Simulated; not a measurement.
# Zn on the Ca site in CaF₂: how the atoms around it move

Zn on the Ca site in CaF₂, a crystal with space group Fm3̄m: charge state −1, in a supercell of 81 atoms whose total spin moment was set to 1 μB. The atoms were relaxed with PBEsol.

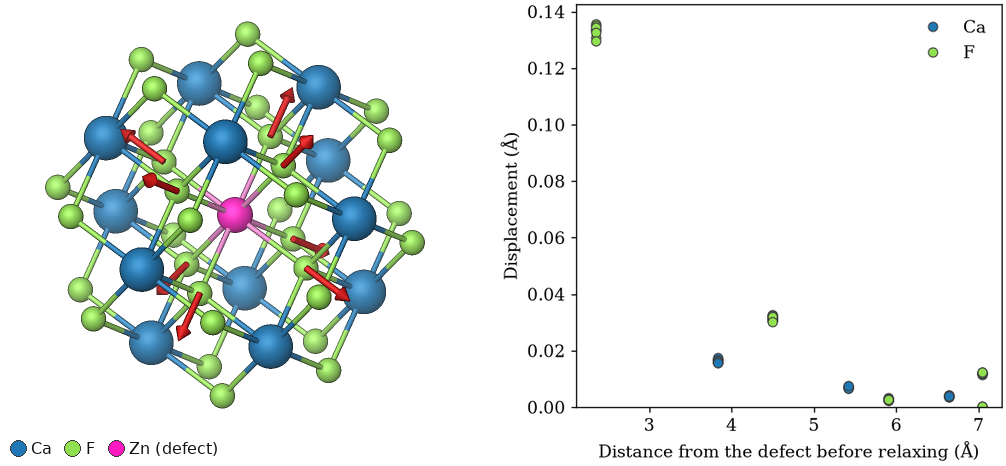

Left: the surroundings of the defect before relaxing, with arrows 11 times as long as the displacements. Right: how far each other atom moves.

The nearest neighbours of the Zn atom are eight F. Their distance from it grows from 2.35 to 2.48 Å on average. The largest displacement of another atom is 0.14 Å; beyond 5.7 Å, half the shortest distance between a defect and its periodic image, no atom moves by more than 0.02 Å.

Run time: 2.5 min on 8 threads of Arm Neoverse V1, shared host (relaxation of atoms, PBEsol, spin-polarised, Ca26ZnF54, 81 atoms, charge -1, k-mesh 1×1×1, cutoff 420 eV).
